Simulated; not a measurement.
# Geometry relaxation of Ti4ClO2 (part 1 of 2)

System: Ti4ClO2 (slab, 7 atoms in the cell).
Method: DFT PBE, scalar-relativistic, plane waves, PAW, PAW set soft_1, no spin polarisation.

The structure derives from an entry of the Crystallography Open Database. The input holds or restrains some coordinates. Forces given for the steps count only the free coordinates.

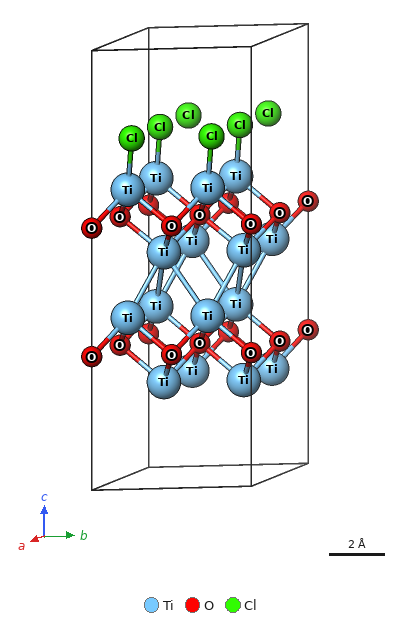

**Figure 1.** The structure as given in the input (ball-and-stick view of the 2 × 2 repeat of the cell, with the vacuum cut short, seen slightly off an axis). An atom can appear more than once, as a periodic image.

**The input**
```yaml
crystal:
  lattice:
    - [2.9788563635, 0.0, 0.0]
    - [-1.4894281818, 2.579765285, 0.0]
    - [0.0, 0.0, 22.8294033646]
  atoms:
    - { symbol: Ti, position: [0.3333333333, 0.6666666667, 0.1752126385] }
    - { symbol: O, position: [0.0, 0.0, 0.2312502662] }
    - { symbol: Ti, position: [0.6666666667, 0.3333333333, 0.2872878939] }
    - { symbol: Ti, position: [0.3333333333, 0.6666666667, 0.3868265944] }
    - { symbol: O, position: [0.0, 0.0, 0.440822189] }
    - { symbol: Ti, position: [0.6666666667, 0.3333333333, 0.4962636642] }
    - { symbol: Cl, position: [1.0, 0.5, 0.5855914046] }
basis:
  ecutwfc: 420
kpoints:
  mp_grid: { grid: [9, 9, 1] }
hamiltonian:
  xc: pbe
  pseudopotentials: { kind: paw, paw: { folder: soft_1 } }
scf:
  occupations: { method: gaussian, width: 0.1 }
output:
  forces: true
  eigenvalues: true
  write_density: true
  write_potential: true
  elf: true
  volumetric_format: npy
relax:
  adjacent_minimum: "off"
  f_tol: 0.025
  max_steps: 16
  constraints: [{ sites: [0, 1, 2, 3, 4, 5] }, { sites: [6], fix: xy }]
efield:
  axis: 3
  dipole_correction: true
  ramp_width: 0.04
```

Launched with:
```bash
dft run input.yaml --threads 2 --pin off --max-ram 6144MiB --backend cpu --events-out ev --progress --plain --runs-dir out
```

**What the program printed**
```
Engine: dft, x86_64-unknown-linux-gnu
Pseudopotentials: kind: paw
Pseudopotential: Ti, paw, valence charge 12, recommended cutoff 420 eV (normal), [file]
Pseudopotential: O, paw, valence charge 6, recommended cutoff 420 eV (normal), [file]
Pseudopotential: Cl, paw, valence charge 7, recommended cutoff 420 eV (normal), [file]
Functional definition: PBE
  parameter kappa = 0.804
  parameter beta = 0.06672455060314922
  exchange = pbe_x(kappa = kappa, mu = beta*pi^2/3)
  correlation = pbe_c(beta = beta)
Crystal: 7 atoms, lattice volume = 175.438 Å³
Basis set: ecut = 420 eV, 3341 PW (Γ), exchange–correlation on 40×40×320 points (8 copies of the dense FFT grid, shifted against one another)
Bands: 41, of which v1, the nominal top of the filled ones, is band 34 counted from 1 (33 counted from 0)
Symmetry: 2 space group operations
Space group: Cm (ITA 8), of the structure as read, at distance tolerance 5.6e-5 Å
k-points: 25 of 81 (time reversal used)
Non-local potential: Ti, projectors of the file, l = 0: 3, l = 1: 2, l = 2: 3, l = 3: 1
Non-local potential: O, projectors of the file, l = 0: 2, l = 1: 2, l = 2: 1
Non-local potential: Cl, projectors of the file, l = 0: 2, l = 1: 2, l = 2: 1
PAW form: soft (Blöchl's): semilocal exchange-correlation on the pseudo side does not see the compensation charge
PAW one-centre angular grid: Ti, 590 points (default); XC on 64 Gauss nodes
PAW one-centre angular grid: O, 110 points (default); XC on 64 Gauss nodes
PAW one-centre angular grid: Cl, 110 points (default); XC on 64 Gauss nodes
Initial density: superposition of atomic densities (neutral atoms: chi_scale 0, normalization atom)
Initial wavefunctions: pseudopotential atomic-orbital guess
Functional: x = pbe(κ = 0.804, μ = 0.2195149727645171), c = pbe(β = 0.06672455060314922)
SCF iter   1: F=—  HF=-12222.083285 eV  |F-HF|=—  |Δ(HF+E_count)|=         —  Δρ=8.29e-2  dr2=5.18e1  ethr=3.10e-3  p=-0.000 e·Å  D=-6.01e-7 V/Å  ΔV_dip=0.00 eV  dr2_dipole=3.45e-1  V_vac-E_F(+/−)=7.21/7.21 eV  ⟨swp⟩=8.1  Hψ=4978  notcnv=0
efield: sawtooth ramp at fractional position 0.8604 (placed from the atoms, in the widest stretch of the axis that holds none; the zero of the levels goes with the place), width 0.0400; the density the first Hamiltonian is built on has a dipole p = -0.000 e·Å; the dipole correction subtracts the counter field D = -6.01e-7 V/Å, which shifts the + side's vacuum level by +0.00 eV against the − side's; the planar-averaged density in the ramp window peaks in size at 9.8e-7 e/Å³
preconditioner: auto → LDOS  [metal: Δε(μ)=0.041 eV  Ē_g=7.031 eV  σ=0.100 eV  W_gap=0.23  n_scr=16 (ndim 8)  ℏωp=15.6 eV  f_vac=0.435  D(μ)=3.47/eV (n_scr^D=12)  β→1.0]
SCF iter   2: F=—  HF=-12223.530797 eV  |F-HF|=—  |Δ(HF+E_count)|=    1.45e0  Δρ=1.37e-1  dr2=1.14e2  ethr=3.10e-3  p=-0.024 e·Å  D=-2.48e-2 V/Å  ΔV_dip=0.57 eV  dr2_dipole=2.30e1  V_vac-E_F(+/−)=3.78/3.22 eV  ⟨swp⟩=5.6  Hψ=3025  notcnv=0  defer=33  recentre
SCF iter   3: F=—  HF=-12218.254069 eV  |F-HF|=—  |Δ(HF+E_count)|=    5.28e0  Δρ=2.16e-2  dr2=5.30e0  ethr=3.10e-3  p=-0.006 e·Å  D=-6.38e-3 V/Å  ΔV_dip=0.15 eV  dr2_dipole=1.44e0  V_vac-E_F(+/−)=5.67/5.52 eV  ⟨swp⟩=4.6  Hψ=2878  notcnv=0  defer=29
SCF iter   4: F=—  HF=-12217.989456 eV  |F-HF|=—  |Δ(HF+E_count)|=   2.65e-1  Δρ=1.42e-2  dr2=7.47e-1  ethr=3.10e-3  p=0.001 e·Å  D=6.86e-4 V/Å  ΔV_dip=-0.02 eV  dr2_dipole=2.43e-1  V_vac-E_F(+/−)=4.90/4.92 eV  ⟨swp⟩=2.6  Hψ=1724  notcnv=0  defer=36
SCF iter   5: F=—  HF=-12217.970957 eV  |F-HF|=—  |Δ(HF+E_count)|=   1.85e-2  Δρ=4.14e-3  dr2=6.72e-2  ethr=1.12e-3  p=0.001 e·Å  D=1.29e-3 V/Å  ΔV_dip=-0.03 eV  dr2_dipole=2.49e-2  V_vac-E_F(+/−)=4.78/4.81 eV  ⟨swp⟩=2.3  Hψ=1495  notcnv=0  defer=39
SCF iter   6: F=—  HF=-12217.965744 eV  |F-HF|=—  |Δ(HF+E_count)|=   5.21e-3  Δρ=1.29e-3  dr2=7.13e-3  ethr=1.00e-4  p=-0.003 e·Å  D=-3.39e-3 V/Å  ΔV_dip=0.08 eV  dr2_dipole=1.32e-3  V_vac-E_F(+/−)=4.86/4.78 eV  ⟨swp⟩=2.0  Hψ=1372  notcnv=0  defer=39
SCF iter   7: F=—  HF=-12217.966171 eV  |F-HF|=—  |Δ(HF+E_count)|=   4.27e-4  Δρ=5.51e-4  dr2=1.46e-3  ethr=1.06e-5  p=-0.004 e·Å  D=-3.70e-3 V/Å  ΔV_dip=0.08 eV  dr2_dipole=4.57e-4  V_vac-E_F(+/−)=4.83/4.75 eV  ⟨swp⟩=2.0  Hψ=1383  notcnv=0  defer=39
SCF iter   8: F=—  HF=-12217.966180 eV  |F-HF|=—  |Δ(HF+E_count)|=   8.85e-6  Δρ=2.24e-4  dr2=1.23e-4  ethr=2.18e-6  p=-0.005 e·Å  D=-4.79e-3 V/Å  ΔV_dip=0.11 eV  dr2_dipole=1.17e-5  V_vac-E_F(+/−)=4.84/4.73 eV  ⟨swp⟩=2.0  Hψ=1256  notcnv=0  defer=39
SCF iter   9: F=-12217.966207 eV  HF=-12217.966208 eV  |F-HF|=1.19e-6  |Δ(HF+E_count)|=   2.80e-5  Δρ=7.30e-5  dr2=1.47e-5  ethr=2.33e-8  p=-0.005 e·Å  D=-5.25e-3 V/Å  ΔV_dip=0.12 eV  dr2_dipole=1.33e-6  V_vac-E_F(+/−)=4.83/4.71 eV  ⟨swp⟩=25.5  Hψ=12143  notcnv=0
SCF 1 converged in 9 iterations: F = -12217.966207 eV  dr2 = 1.47e-5
  greatest PAW one-centre occupation: 0.999 electrons in one spin orbital (limit 2), on the Ti atom at site 2 (counted from 0), in its partial waves of l = 0
relax step   1: F+E_penalty+E_count = -12217.96620717 eV  Δ(F+E_penalty+E_count) = +0.000e0 eV  max|allowed force component| = 2.143e-1 eV/Å  Δτ_max = 0.0000 Å  (9 SCF iters, dr2 threshold 1.56e-5 eV, accepted)
Initial density: handed on by an earlier stage of this run
Initial wavefunctions: those handed on with the density
iter 1 solved again at ethr=1.53e-5 eV; its pass at ethr=3.10e-3 eV (dr2=1.02e-2 eV) is discarded
SCF iter   1: F=—  HF=-12217.968374 eV  |F-HF|=—  |Δ(HF+E_count)|=         —  Δρ=7.20e-4  dr2=1.03e-2  ethr=1.53e-5  p=-0.005 e·Å  D=-5.25e-3 V/Å  ΔV_dip=0.12 eV  dr2_dipole=8.42e-3  V_vac-E_F(+/−)=4.84/4.72 eV  ⟨swp⟩=1.0  Hψ=2650  notcnv=0
efield: sawtooth ramp at fractional position 0.8604 (handed on by an earlier solve), width 0.0400; the density the first Hamiltonian is built on has a dipole p = -0.005 e·Å; the dipole correction subtracts the counter field D = -5.25e-3 V/Å, which shifts the + side's vacuum level by +0.12 eV against the − side's; the planar-averaged density in the ramp window peaks in size at 7.6e-6 e/Å³
preconditioner: auto → LDOS  [metal: Δε(μ)=0.005 eV  Ē_g=7.971 eV  σ=0.100 eV  W_gap=0.03  n_scr=16 (ndim 8)  ℏωp=16.6 eV  f_vac=0.443  D(μ)=8.36/eV (n_scr^D=86)  β→1.0]
SCF iter   2: F=—  HF=-12217.967966 eV  |F-HF|=—  |Δ(HF+E_count)|=   4.08e-4  Δρ=3.89e-4  dr2=9.34e-4  ethr=1.53e-5  p=-0.008 e·Å  D=-8.12e-3 V/Å  ΔV_dip=0.19 eV  dr2_dipole=2.47e-4  V_vac-E_F(+/−)=4.89/4.71 eV  ⟨swp⟩=2.0  Hψ=1070  notcnv=0
SCF iter   3: F=—  HF=-12217.967887 eV  |F-HF|=—  |Δ(HF+E_count)|=   7.95e-5  Δρ=2.80e-4  dr2=4.95e-4  ethr=1.39e-6  p=-0.007 e·Å  D=-7.35e-3 V/Å  ΔV_dip=0.17 eV  dr2_dipole=8.42e-7  V_vac-E_F(+/−)=4.87/4.71 eV  ⟨swp⟩=3.0  Hψ=1790  notcnv=0
SCF iter   4: F=—  HF=-12217.967821 eV  |F-HF|=—  |Δ(HF+E_count)|=   6.54e-5  Δρ=8.95e-5  dr2=9.52e-5  ethr=7.39e-7  p=-0.008 e·Å  D=-8.09e-3 V/Å  ΔV_dip=0.18 eV  dr2_dipole=9.36e-6  V_vac-E_F(+/−)=4.89/4.70 eV  ⟨swp⟩=2.0  Hψ=1306  notcnv=0
SCF iter   5: F=—  HF=-12217.967818 eV  |F-HF|=—  |Δ(HF+E_count)|=   2.84e-6  Δρ=3.79e-5  dr2=5.33e-6  ethr=1.42e-7  p=-0.008 e·Å  D=-8.24e-3 V/Å  ΔV_dip=0.19 eV  dr2_dipole=4.20e-8  V_vac-E_F(+/−)=4.89/4.70 eV  ⟨swp⟩=2.0  Hψ=1250  notcnv=0
iter 6 did not close the SCF: its close was put off until two iterations running show no level that it waits for move by more than its bar (scf_convergence_deferred on its scf_iter line)
SCF iter   6: F=-12217.967817 eV  HF=-12217.967818 eV  |F-HF|=4.66e-7  |Δ(HF+E_count)|=   6.49e-7  Δρ=9.28e-6  dr2=5.62e-7  ethr=4.28e-9  p=-0.008 e·Å  D=-8.33e-3 V/Å  ΔV_dip=0.19 eV  dr2_dipole=5.18e-8  V_vac-E_F(+/−)=4.89/4.70 eV  ⟨swp⟩=20.2  Hψ=10485  notcnv=0
SCF iter   7: F=-12217.967818 eV  HF=-12217.967818 eV  |F-HF|=6.45e-8  |Δ(HF+E_count)|=   6.77e-8  Δρ=2.95e-6  dr2=6.92e-8  ethr=8.39e-10  p=-0.008 e·Å  D=-8.35e-3 V/Å  ΔV_dip=0.19 eV  dr2_dipole=1.67e-8  V_vac-E_F(+/−)=4.89/4.70 eV  ⟨swp⟩=10.4  Hψ=7989  notcnv=0
SCF 2 converged in 7 iterations: F = -12217.967818 eV  dr2 = 6.92e-8
relax step   2: F+E_penalty+E_count = -12217.96781776 eV  Δ(F+E_penalty+E_count) = -1.611e-3 eV  max|allowed force component| = 1.154e-2 eV/Å  Δτ_max = 0.0142 Å  (7 SCF iters, dr2 threshold 2.87e-6 eV, accepted)
iter 1 solved again at ethr=2.24e-10 eV; its pass at ethr=3.10e-3 eV (dr2=1.50e-7 eV) is discarded
SCF iter   1: F=—  HF=-12217.967822 eV  |F-HF|=—  |Δ(HF+E_count)|=         —  Δρ=3.56e-6  dr2=1.51e-7  ethr=2.24e-10  p=-0.008 e·Å  D=-8.35e-3 V/Å  ΔV_dip=0.19 eV  dr2_dipole=6.16e-8  V_vac-E_F(+/−)=4.89/4.70 eV  ⟨swp⟩=1.0  Hψ=2650  notcnv=0
efield: sawtooth ramp at fractional position 0.8604 (handed on by an earlier solve), width 0.0400; the density the first Hamiltonian is built on has a dipole p = -0.008 e·Å; the dipole correction subtracts the counter field D = -8.35e-3 V/Å, which shifts the + side's vacuum level by +0.19 eV against the − side's; the planar-averaged density in the ramp window peaks in size at 7.9e-6 e/Å³
preconditioner: auto → LDOS  [metal: Δε(μ)=0.009 eV  Ē_g=7.962 eV  σ=0.100 eV  W_gap=0.05  n_scr=16 (ndim 8)  ℏωp=16.6 eV  f_vac=0.443  D(μ)=8.32/eV (n_scr^D=86)  β→1.0]
SCF iter   2: F=-12217.967818 eV  HF=-12217.967818 eV  |F-HF|=2.46e-9  |Δ(HF+E_count)|=   4.19e-6  Δρ=1.62e-6  dr2=7.15e-9  ethr=1.49e-10  p=-0.008 e·Å  D=-8.35e-3 V/Å  ΔV_dip=0.19 eV  dr2_dipole=3.74e-10  V_vac-E_F(+/−)=4.89/4.70 eV  ⟨swp⟩=8.9  Hψ=8071  notcnv=0
SCF 3 converged in 2 iterations: F = -12217.967818 eV  dr2 = 7.15e-9
relax step   3: F+E_penalty+E_count = -12217.96781783 eV  Δ(F+E_penalty+E_count) = -7.381e-8 eV  max|allowed force component| = 1.158e-2 eV/Å  Δτ_max = 0.0000 Å  (2 SCF iters, accepted)
```

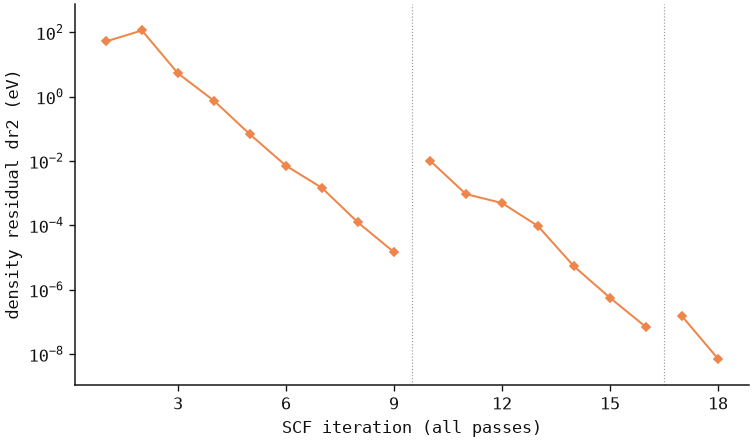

**Figure 2.** Convergence of the self-consistent field: density residual dr2 against the SCF iteration. The dotted lines part the SCF passes of the relaxation: geometry steps, rejected trials and re-solves on a re-selected basis. The passes take 9, 7 and 2 iterations.

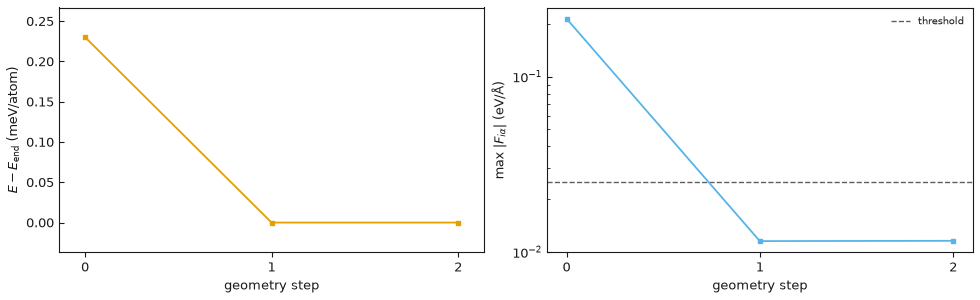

**Figure 3.** Progress of the restrained relaxation, step by step (the first geometry is step 0 here and step 1 in the log). Cl7 moves most: 0.014 Å. Ti and O stay in place. The cell doesn't change. Distances before and after: Ti6–Cl7 2.213 → 2.226 Å. The energy falls by 0.2 meV per atom in 2 geometry steps. Largest force component: 0.21 eV/Å at the start, 0.012 eV/Å at the end. (Atoms are counted from 1 in the order of the input.)

Cost: the PBE relaxation behind this (7 atoms in its input) took 34 s of wall time on 2 threads of Intel Xeon Platinum 8259CL (Skylake/Cascade Lake), with a peak memory of 0.54 GiB. The host was shared, so the time is rough. The program was a development build.
